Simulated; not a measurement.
**Lattice dynamics of FeSi2 (Linzhiite, P4/mmm)**

Aim: the vibrations of FeSi2 (Linzhiite, P4/mmm), their spectra, and whether the structure is stable.

Calculated with an electronic-structure code; DFT PBEsol, scalar-relativistic, plane waves, PAW.

### 1. Starting point

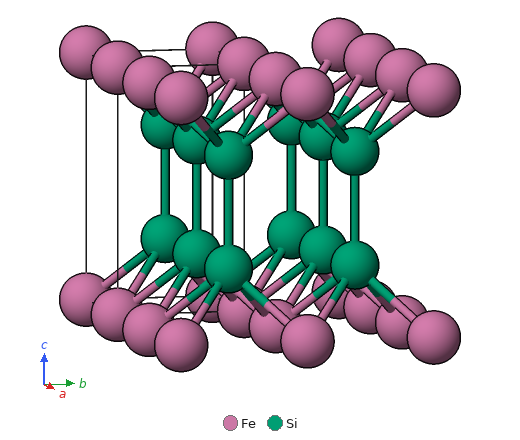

Start, viewed slightly off an axis; iron pink, silicon teal. 3×2×1 cells are drawn. Some periodic images of atoms are drawn too.

### 2. Bringing the structure to rest

Harmonic phonons are second derivatives at a point where the forces vanish, and they are wanted at zero stress, so atoms and cell are relaxed first.

input.yaml reads:

```yaml
crystal:
  lattice:
    - [2.684, 0.0, 0.0]
    - [0.0, 2.684, 0.0]
    - [0.0, 0.0, 5.128]
  atoms:
    - { symbol: Fe, position: [0.0, 0.0, 0.0] }
    - { symbol: Si, position: [0.5, 0.5, 0.27] }
    - { symbol: Si, position: [0.5, 0.5, 0.73] }
kpoints:
  mp_grid: { grid: [18, 18, 10] }
hamiltonian:
  xc: pbesol
scf:
  occupations: { method: gaussian, width: 0.1 }
output:
  forces: true
  stress: true
  eigenvalues: true
  write_density: true
  write_potential: true
  elf: true
  volumetric_format: npy
relax:
  adjacent_minimum: "off"
  f_tol: 0.005
  max_steps: 80
  cell: { stress_tol: 0.05 }
```

On the command line:

```console
$ dft run input.yaml --threads 4 --pin off --max-ram 14336MiB --backend cpu --events-out ev --progress --plain --runs-dir out
```

Numbers of over 12 decimals in the logs are rounded to 6 here.

What it wrote:

```text
Engine: dft, aarch64-unknown-linux-gnu
Pseudopotentials: kind: paw
Pseudopotential: Fe, paw, valence charge 16, recommended cutoff 420 eV (normal), Fe.paw
Pseudopotential: Si, paw, valence charge 4, recommended cutoff 420 eV (normal), Si.paw
Functional definition: PBEsol
  exchange = pbesol_x
  correlation = pbesol_c
Crystal: 3 atoms, lattice volume = 36.941 Å³
Basis set: ecut = 420 eV, 741 PW (Γ), exchange–correlation on 36×36×72 points (8 copies of the dense FFT grid, shifted against one another)
Bands: 16, of which v1, the nominal top of the filled ones, is band 12 counted from 1 (11 counted from 0)
Symmetry: 16 space group operations
Space group: P4/mmm (ITA 123), of the structure as read, at distance tolerance 3.3e-5 Å
k-points: 330 of 3240
Non-local potential: Fe, projectors of the file, l = 0: 3, l = 1: 2, l = 2: 3, l = 3: 1
Non-local potential: Si, projectors of the file, l = 0: 2, l = 1: 2, l = 2: 2
PAW form: soft (Blöchl's): semilocal exchange-correlation on the pseudo side does not see the compensation charge
PAW frozen core: Fe, regenerated for the run's functional, and the local potential with it (the file was generated under x = pbe(κ = 0.804, μ = 0.219515), c = pbe(β = 0.066725))
PAW frozen core: Si, regenerated for the run's functional, and the local potential with it (the file was generated under x = pbe(κ = 0.804, μ = 0.219515), c = pbe(β = 0.066725))
PAW one-centre angular grid: Fe, 590 points (default); XC on 64 Gauss nodes
PAW one-centre angular grid: Si, 110 points (default); XC on 64 Gauss nodes
Initial density: superposition of atomic densities (neutral atoms: chi_scale 0, normalization atom), corrected by the library's trained network
Initial wavefunctions: pseudopotential atomic-orbital guess
Functional: x = pbesol(κ = 0.804, μ = 0.123457), c = pbesol(β = 0.046)
SCF iter   1: F=—  HF=-5693.364239 eV  |F-HF|=—  |Δ(HF+E_count)|=         —  Δρ=1.27e-2  dr2=3.48e-2  ethr=1.77e-3  ⟨swp⟩=5.1  Hψ=27588  notcnv=0
preconditioner: auto → none  [metal: Δε(μ)=0.003 eV  Ē_g=7.604 eV  σ=0.100 eV  W_gap=0.02  n_scr=8 (ndim 8)  ℏωp=24.4 eV  f_vac=0.000  D(μ)=0.95/eV (n_scr^D=2)  sad-step TF]
SCF iter   2: F=—  HF=-5693.358840 eV  |F-HF|=—  |Δ(HF+E_count)|=   5.40e-3  Δρ=3.70e-3  dr2=2.90e-3  ethr=1.45e-4  ⟨swp⟩=2.1  Hψ=9160  notcnv=0
SCF iter   3: F=—  HF=-5693.358426 eV  |F-HF|=—  |Δ(HF+E_count)|=   4.14e-4  Δρ=5.91e-4  dr2=7.74e-5  ethr=1.21e-5  ⟨swp⟩=2.4  Hψ=7517  notcnv=0
SCF iter   4: F=—  HF=-5693.358485 eV  |F-HF|=—  |Δ(HF+E_count)|=   5.89e-5  Δρ=1.60e-4  dr2=6.86e-6  ethr=3.23e-7  ⟨swp⟩=2.2  Hψ=7954  notcnv=0
SCF iter   5: F=—  HF=-5693.358484 eV  |F-HF|=—  |Δ(HF+E_count)|=   1.15e-6  Δρ=4.40e-5  dr2=7.33e-7  ethr=2.86e-8  ⟨swp⟩=2.2  Hψ=8058  notcnv=0
SCF iter   6: F=-5693.358484 eV  HF=-5693.358484 eV  |F-HF|=3.91e-8  |Δ(HF+E_count)|=   1.24e-7  Δρ=1.72e-5  dr2=6.67e-8  ethr=4.17e-10  ⟨swp⟩=9.7  Hψ=37804  notcnv=0
SCF 1 converged in 6 iterations: F = -5693.358484 eV  dr2 = 6.67e-8
  greatest PAW one-centre occupation: 1.001 electrons in one spin orbital (limit 2), on the Fe atom at site 0 (counted from 0), in its partial waves of l = 1
relax step   1: F+E_penalty+E_count = -5693.35848406 eV  Δ(F+E_penalty+E_count) = +0.000e0 eV  max|allowed force component| = 2.614e-1 eV/Å  Δτ_max = 0.0000 Å  P = -1.630 GPa  Ω = 36.941 Å³  (6 SCF iters, dr2 threshold 1.00e-7 eV, accepted)
Crystal: 3 atoms, lattice volume = 36.654 Å³
Initial density: handed on by an earlier stage of this run
Initial wavefunctions: those handed on with the density
iter 1 solved again at ethr=3.44e-6 eV; its pass at ethr=3.10e-3 eV (dr2=8.26e-4 eV) is discarded
SCF iter   1: F=—  HF=-5693.363080 eV  |F-HF|=—  |Δ(HF+E_count)|=         —  Δρ=1.63e-3  dr2=7.47e-4  ethr=3.44e-6  ⟨swp⟩=2.0  Hψ=31160  notcnv=0
preconditioner: auto → none  [metal: Δε(μ)=0.008 eV  Ē_g=7.634 eV  σ=0.100 eV  W_gap=0.05  n_scr=8 (ndim 8)  ℏωp=24.5 eV  f_vac=0.000  D(μ)=1.02/eV (n_scr^D=2)]
SCF iter   2: F=—  HF=-5693.362965 eV  |F-HF|=—  |Δ(HF+E_count)|=   1.15e-4  Δρ=4.77e-4  dr2=8.07e-5  ethr=3.11e-6  ⟨swp⟩=2.1  Hψ=7272  notcnv=0
SCF iter   3: F=—  HF=-5693.363017 eV  |F-HF|=—  |Δ(HF+E_count)|=   5.17e-5  Δρ=1.95e-4  dr2=1.37e-5  ethr=3.36e-7  ⟨swp⟩=2.0  Hψ=7176  notcnv=0
iter 4 did not close the SCF: its close was put off for the readings that it lacked (scf_convergence_deferred on its scf_iter line)
SCF iter   4: F=-5693.363013 eV  HF=-5693.363013 eV  |F-HF|=7.31e-8  |Δ(HF+E_count)|=   4.19e-6  Δρ=4.17e-5  dr2=2.71e-7  ethr=5.72e-8  ⟨swp⟩=2.0  Hψ=7459  notcnv=0
iter 5 did not close the SCF: its close was put off for the readings that it lacked (scf_convergence_deferred on its scf_iter line)
SCF iter   5: F=-5693.363013 eV  HF=-5693.363013 eV  |F-HF|=3.42e-10  |Δ(HF+E_count)|=   7.73e-9  Δρ=7.82e-6  dr2=1.03e-8  ethr=1.13e-9  ⟨swp⟩=2.7  Hψ=8170  notcnv=0
SCF iter   6: F=-5693.363013 eV  HF=-5693.363013 eV  |F-HF|=1.44e-10  |Δ(HF+E_count)|=   1.91e-9  Δρ=1.24e-6  dr2=3.19e-10  ethr=4.28e-11  ⟨swp⟩=5.3  Hψ=29462  notcnv=0
the search or the solves at the SCF's close seem to have found levels that the self-consistency loop had missed (the run counts 1). By its estimate they hold under 1e-12 electrons; where the run keeps them, the occupations were computed again with them
SCF 2 converged in 6 iterations: F = -5693.363013 eV  dr2 = 3.19e-10
relax step   2: F+E_penalty+E_count = -5693.36301279 eV  Δ(F+E_penalty+E_count) = -4.529e-3 eV  max|allowed force component| = 3.288e-2 eV/Å  Δτ_max = 0.0085 Å  P = -0.412 GPa  Ω = 36.654 Å³  energy of the carried Pulay correction = +1.172e-4 eV  (6 SCF iters, dr2 threshold 3.00e-7 eV, accepted)
Crystal: 3 atoms, lattice volume = 36.583 Å³
iter 1 solved again at ethr=1.96e-7 eV; its pass at ethr=3.10e-3 eV (dr2=4.71e-5 eV) is discarded
SCF iter   1: F=—  HF=-5693.363166 eV  |F-HF|=—  |Δ(HF+E_count)|=         —  Δρ=3.93e-4  dr2=4.34e-5  ethr=1.96e-7  ⟨swp⟩=2.0  Hψ=30188  notcnv=0
preconditioner: auto → none  [metal: Δε(μ)=0.008 eV  Ē_g=7.644 eV  σ=0.100 eV  W_gap=0.05  n_scr=8 (ndim 8)  ℏωp=24.6 eV  f_vac=0.000  D(μ)=1.02/eV (n_scr^D=2)]
SCF iter   2: F=—  HF=-5693.363225 eV  |F-HF|=—  |Δ(HF+E_count)|=   5.89e-5  Δρ=1.09e-4  dr2=4.61e-6  ethr=1.81e-7  ⟨swp⟩=2.6  Hψ=7423  notcnv=0
SCF iter   3: F=—  HF=-5693.363223 eV  |F-HF|=—  |Δ(HF+E_count)|=   1.06e-6  Δρ=5.03e-5  dr2=9.47e-7  ethr=1.92e-8  ⟨swp⟩=2.0  Hψ=7350  notcnv=0
iter 4 did not close the SCF: its close was put off for the readings that it lacked (scf_convergence_deferred on its scf_iter line)
SCF iter   4: F=-5693.363223 eV  HF=-5693.363223 eV  |F-HF|=4.94e-9  |Δ(HF+E_count)|=   3.01e-7  Δρ=1.00e-5  dr2=1.72e-8  ethr=3.95e-9  ⟨swp⟩=2.0  Hψ=7506  notcnv=0
iter 5 did not close the SCF: its close was put off for the readings that it lacked (scf_convergence_deferred on its scf_iter line)
SCF iter   5: F=-5693.363223 eV  HF=-5693.363223 eV  |F-HF|=1.04e-10  |Δ(HF+E_count)|=   1.45e-9  Δρ=1.75e-6  dr2=5.70e-10  ethr=7.17e-11  ⟨swp⟩=2.3  Hψ=7948  notcnv=0
SCF iter   6: F=-5693.363223 eV  HF=-5693.363223 eV  |F-HF|=1.27e-11  |Δ(HF+E_count)|=  6.18e-11  Δρ=3.74e-7  dr2=1.81e-11  ethr=2.37e-12  ⟨swp⟩=4.5  Hψ=26905  notcnv=0
SCF 3 converged in 6 iterations: F = -5693.363223 eV  dr2 = 1.81e-11
relax step   3: F+E_penalty+E_count = -5693.36322318 eV  Δ(F+E_penalty+E_count) = -2.104e-4 eV  max|allowed force component| = 7.618e-3 eV/Å  Δτ_max = 0.0013 Å  P = -0.035 GPa  Ω = 36.583 Å³  energy of the carried Pulay correction = +1.465e-4 eV  (6 SCF iters, dr2 threshold 3.00e-7 eV, accepted)
[...]
relax step   4: F+E_penalty+E_count = -5693.36322702 eV  Δ(F+E_penalty+E_count) = -3.841e-6 eV  max|allowed force component| = 9.039e-4 eV/Å  Δτ_max = 0.0002 Å  P = -0.008 GPa  Ω = 36.579 Å³  energy of the carried Pulay correction = +1.481e-4 eV  (6 SCF iters, accepted)
Initial wavefunctions: pseudopotential atomic-orbital guess (no wavefunctions were taken with the density)
iter 1 solved again at ethr=6.28e-7 eV; its pass at ethr=3.10e-3 eV (dr2=1.51e-4 eV) is discarded
SCF iter   1: F=—  HF=-5693.363022 eV  |F-HF|=—  |Δ(HF+E_count)|=         —  Δρ=1.83e-5  dr2=4.14e-8  ethr=6.28e-7  ⟨swp⟩=2.8  Hψ=40066  notcnv=0
eigensolver tolerance schedule: the retry pair's looser diagonalisation over-reported the residual by 3638.38 of it (diagonalisation noise at 2.81 of the residual, at the tolerance the schedule requests for it); recorded, not acted on — ethr = c·dr2/N_el stays at c = 1.0e-1
SCF iter   2: F=—  HF=-5693.363088 eV  |F-HF|=—  |Δ(HF+E_count)|=   6.59e-5  Δρ=8.82e-6  dr2=8.99e-9  ethr=1.73e-10  ⟨swp⟩=3.0  Hψ=10893  notcnv=0
SCF iter   3: F=—  HF=-5693.363088 eV  |F-HF|=—  |Δ(HF+E_count)|=   3.76e-9  Δρ=2.14e-6  dr2=4.70e-9  ethr=3.75e-11  ⟨swp⟩=2.0  Hψ=8982  notcnv=0
SCF iter   4: F=—  HF=-5693.363088 eV  |F-HF|=—  |Δ(HF+E_count)|=   1.54e-9  Δρ=1.03e-6  dr2=2.28e-10  ethr=1.96e-11  ⟨swp⟩=2.0  Hψ=7454  notcnv=0
iter 5 did not close the SCF: its close was put off for the readings that it lacked (scf_convergence_deferred on its scf_iter line)
SCF iter   5: F=-5693.363088 eV  HF=-5693.363088 eV  |F-HF|=1.82e-11  |Δ(HF+E_count)|=  1.64e-11  Δρ=2.53e-7  dr2=2.66e-11  ethr=1.00e-12  ⟨swp⟩=2.3  Hψ=7576  notcnv=0
SCF iter   6: F=-5693.363088 eV  HF=-5693.363088 eV  |F-HF|=9.09e-13  |Δ(HF+E_count)|=  9.09e-13  Δρ=4.59e-8  dr2=3.79e-13  ethr=1.00e-12  ⟨swp⟩=4.3  Hψ=22655  notcnv=0
SCF 5 converged in 6 iterations: F = -5693.363088 eV  dr2 = 3.79e-13
relax step   5: F+E_penalty+E_count = -5693.36308756 eV  Δ(F+E_penalty+E_count) = +1.395e-4 eV  max|allowed force component| = 8.272e-4 eV/Å  Δτ_max = 0.0000 Å  P = -0.015 GPa  Ω = 36.579 Å³  stress off target by 1.63e-2 GPa  SCF on the basis re-selected at this cell (its energy is not comparable with the rows above)  (6 SCF iters)
basis re-selected at this cell: Δ(F+E_penalty+E_count) = +1.395e-4 eV, ΔP = -0.007 GPa vs the last step (what re-selecting the basis moved, of the pressure what is left beyond the Pulay correction that the steps carried, after the strain that the cell walked since its last selection, with what the two solves' SCF thresholds leave and, on support functions, any second-order correction that the steps lacked; it is no m [...]
SCF converged after 6 iterations
Free energy (F): -5693.363088 eV
Harris-Foulkes:  -5693.363088 eV  (|F-HF|=9.09e-13)
Internal energy: -5693.357998 eV  (E = F + TS)
E sigma→0 (E₀):  -5693.360543 eV
Entropy (-TS):   -0.005089 eV (-1.696 meV/atom)
Fermi energy:    14.436421 eV
--- Per-component energies (eV) ---
  E_band       = -220.777235
  E_kinetic    = 448.848102
  E_local      = -3504.234574  (includes V_loc(G=0)·N_el)
  E_nonlocal   = 264.170228
  E_hartree    = 1561.919525
  E_xc         = -232.984044
  E_vxc        = -253.757056  (∫ρ·V_xc dr)
  E_paw        = -2330.872511  (= ΣΔE_a)
  E_vpaw       = -299.643862  (= ΣTr[D̂ρ^β])
  E_aug_tail   = 0.000911  (compensation charges beyond the density's cutoff)
  E_ewald      = -1900.447959
  E_core_change = 0.242323  (= ΣΔE_core)
  E_smearing   = -0.005089  (= −TS)
  E_closure    = 0.000000  (closes the sum)
  Σ components = -5693.363088   (vs F -5693.363088, Δ=0.00e0)
--- Forces (eV/Å), atoms counted from 1 ---
  atom   1  Fe    -0.00000000     0.00000000     0.00000000
  atom   2  Si    -0.00000000     0.00000000    -0.00082721
  atom   3  Si    -0.00000000     0.00000000     0.00082721
  max |Σ_I F_I| component: 6.94e-18 eV/Å
--- Stress (GPa, compression-positive) ---
       -0.016320      -0.000000       0.000000
       -0.000000      -0.016320      -0.000000
        0.000000      -0.000000      -0.012325
  P = ⅓ Tr σ = -0.0150 GPa (-0.150 kbar)
--- Band table (eV; the first three rows and the last of 330) ---
  k-point 0: bands = [... 8 lower, 12.7389, 12.9060, 12.9060, 13.8056, 19.0116, 19.0116, 20.9598, 21.5687]
  k-point 1: bands = [... 8 lower, 12.7150, 12.9015, 12.9015, 13.8056, 19.0768, 19.0768, 20.2403, 21.4375]
  k-point 2: bands = [... 8 lower, 12.6336, 12.8899, 12.8899, 13.8058, 19.0821, 19.2681, 19.2681, 21.1873]
  k-point 329: bands = [... 8 lower, 11.1170, 11.1170, 12.6019, 14.6200, 14.7938, 14.7938, 15.5351, 17.3557]
--- Relaxed structure (4 steps of the walk, 4 accepted, 1 SCFs on fresh bases) ---
  F+E_penalty+E_count = -5693.36308756 eV   max|allowed force component| = 8.272e-4 eV/Å   (the final SCF, on the basis selected at the relaxed cell)
  cell:  # Å, volume = 36.5789 Å³
    - [2.676424, 0, 0.0]
    - [0, 2.676424, 0.0]
    - [0.0, 0.0, 5.106467]
  atoms:
    - { symbol: Fe, position: [0, 0, 0.0] }
    - { symbol: Si, position: [0.5, 0.5, 0.271881] }
    - { symbol: Si, position: [0.5, 0.5, 0.728119] }
```

Elapsed: 13 s, on 4 threads of Arm Neoverse V2, shared host; peak memory 0.49 GiB.

This run has no spin polarisation, although Fe can carry a moment.

Relaxation path:

```csv
step,energy less that of the first step (eV),largest force component (eV/Å),pressure (GPa),volume (Å³)
1,0.0000,0.2614,-1.63,36.94
2,-0.0045,0.0329,-0.41,36.65
3,-0.0047,0.0076,-0.04,36.58
4,-0.0047,0.0009,-0.01,36.58
5*,-0.0046,0.0008,-0.01,36.58
```

Relaxation steps marked * repeat the geometry before them on a plane-wave basis chosen anew for their cell, so energy and pressure can jump there.

The run keeps the 16 symmetry operations that it works with, so distortions that break them were not tested.

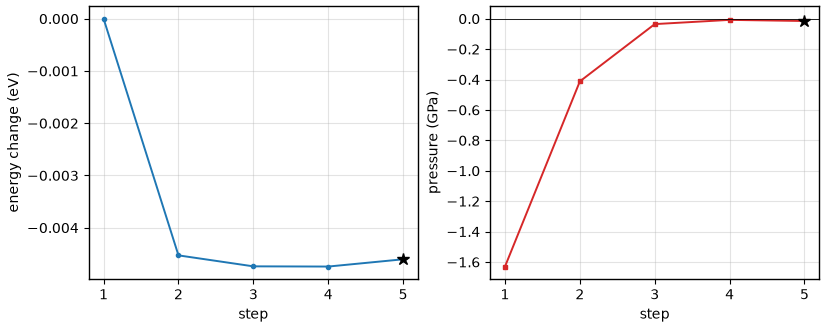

Energy and pressure along the relaxation. Stars mark steps on a basis chosen anew.

```csv
"conventional cell, symmetrised",before,after,change
a (Å),2.684,2.676,-0.3 %
b (Å),2.684,2.676,-0.3 %
c (Å),5.128,5.106,-0.4 %
volume (Å³/atom),12.31,12.19,-1.0 %
```

Final coordinates:

```cif
data_structure
_symmetry_space_group_name_H-M 'P 1'
_symmetry_Int_Tables_number 1
_cell_length_a 2.6764
_cell_length_b 2.6764
_cell_length_c 5.1065
_cell_angle_alpha 90.000
_cell_angle_beta 90.000
_cell_angle_gamma 90.000
_cell_volume 36.58
loop_
_atom_site_label
_atom_site_type_symbol
_atom_site_fract_x
_atom_site_fract_y
_atom_site_fract_z
_atom_site_occupancy
Fe1 Fe 0.00000 0.00000 0.00000 1
Si2 Si 0.50000 0.50000 0.27188 1
Si3 Si 0.50000 0.50000 0.72812 1
```

Numbers from this step:

- pressure: -0.01499 GPa
- volume per atom: 12.19 Å³
- gap on the k-mesh: 0 eV

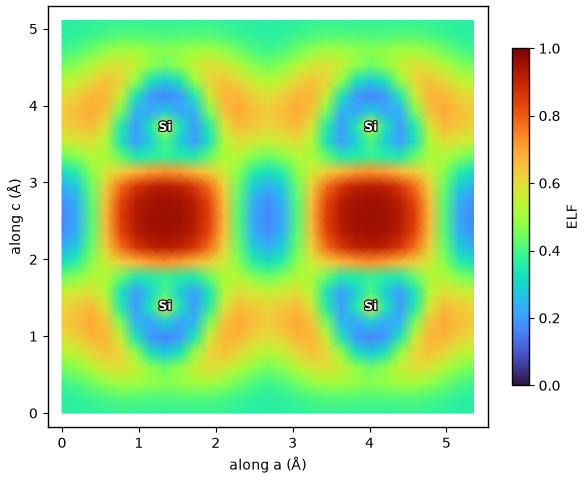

ELF in the ac plane at fractional y = 0.500, with atoms of Si within 0.2 Å of it. It is the smooth field of the valence electrons, not physical close to the nuclei.

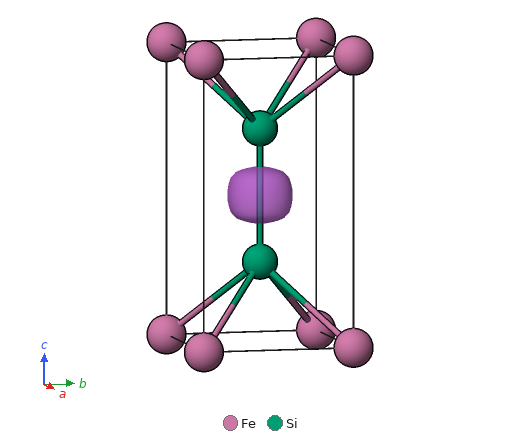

Surface of ELF = 0.85.

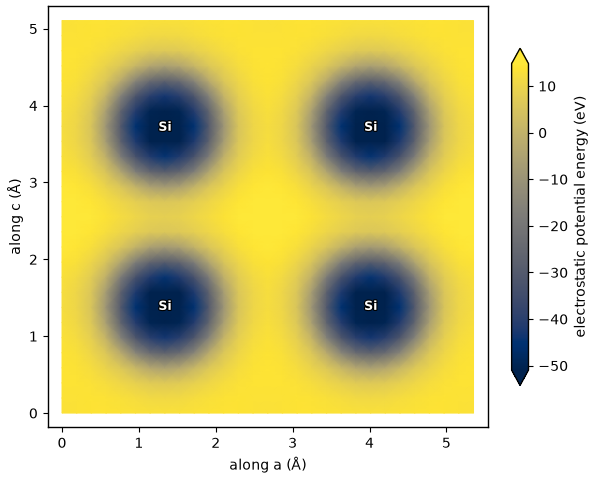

Electrostatic potential energy in the ac plane at fractional y = 0.500, with atoms of Si within 0.2 Å of it. With pseudopotentials it is smooth inside the atoms' cores, unlike the true potential.

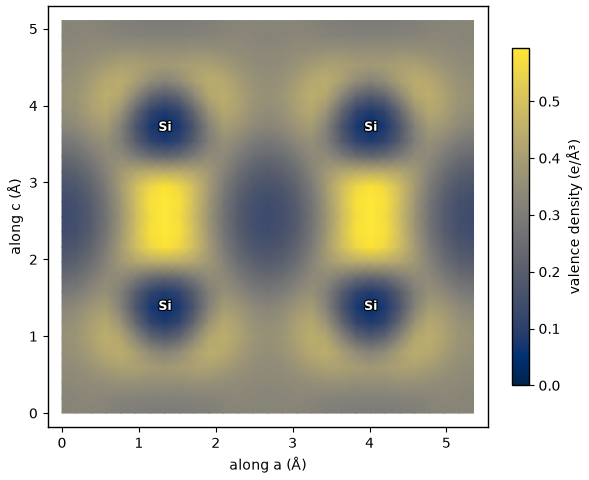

Valence density in the ac plane at fractional y = 0.500, with atoms of Si within 0.2 Å of it. It is the smooth field of the valence electrons, not physical close to the nuclei.

In this step the volume went from 12.31 to 12.19 Å³/atom.

### 3. Tight relaxation

Phonons need a cell at rest on their own settings, so the relaxation is repeated with tight tolerances on forces and stress on the k mesh and occupations of the first response run.

input.yaml reads:

```yaml
crystal:
  lattice:
    - [2.6764241617, 0.0, 0.0]
    - [0.0, 2.6764241617, 0.0]
    - [0.0, 0.0, 5.1064670481]
  atoms:
    - { symbol: Fe, position: [0.0, 0.0, 0.0] }
    - { symbol: Si, position: [0.5, 0.5, 0.2718813017] }
    - { symbol: Si, position: [0.5, 0.5, 0.7281186983] }
kpoints:
  mp_grid: { grid: [20, 20, 10] }
hamiltonian:
  xc: pbesol
scf:
  occupations: { method: methfessel_paxton, width: 0.2 }
output:
  forces: true
  stress: true
  eigenvalues: true
relax:
  adjacent_minimum: "off"
  f_tol: 0.001
  max_steps: 60
  cell: { stress_tol: 0.01 }
```

What it wrote:

```text
[...]
Crystal: 3 atoms, lattice volume = 36.579 Å³
Basis set: ecut = 420 eV, 741 PW (Γ), exchange–correlation on 36×36×72 points (8 copies of the dense FFT grid, shifted against one another)
Bands: 16, of which v1, the nominal top of the filled ones, is band 12 counted from 1 (11 counted from 0)
Symmetry: 16 space group operations
[...]
k-points: 396 of 4000
[...]
k-point 395: bands = [... 8 lower, 11.1218, 11.1218, 12.6056, 14.6241, 14.7966, 14.7966, 15.5381, 17.3616]
--- Relaxed structure (3 steps of the walk, 3 accepted, 1 SCFs on fresh bases) ---
[...]
cell:  # Å, volume = 36.5702 Å³
    - [2.676034, 0, 0.0]
    - [0, 2.676034, 0.0]
    - [0.0, 0.0, 5.106739]
  atoms:
    - { symbol: Fe, position: [0, 0, 0.0] }
    - { symbol: Si, position: [0.5, 0.5, 0.271923] }
    - { symbol: Si, position: [0.5, 0.5, 0.728077] }
[key lines of the parts left out:]
SCF converged after 7 iterations
Free energy (F): -5693.359899 eV
Fermi energy:    14.442813 eV
P = ⅓ Tr σ = -0.0023 GPa (-0.023 kbar)
```

Wall time 11 s (4 threads); peak memory 0.52 GiB.

Little changed from the start: no atom moved by 0.005 Å and no cell edge by 0.1 %.

This step gave:

```yaml
pressure: -0.002265 GPa
```

The largest force component left is 0.21 meV/Å and the pressure is -0.002 GPa, within the tolerances set. The cell now holds 12.19 Å³/atom.

(Continued in part 2 of 2.)

[Logs are printed without paths, hosts, clocks, repeated set-up lines and the standing remarks that a program may print on its own settings, such as how far it seeks lower states.]

[Hosts, paths, dates, database ids (printed as entryN), source tags and the programs' standing remarks are cut or masked in the printed files.]
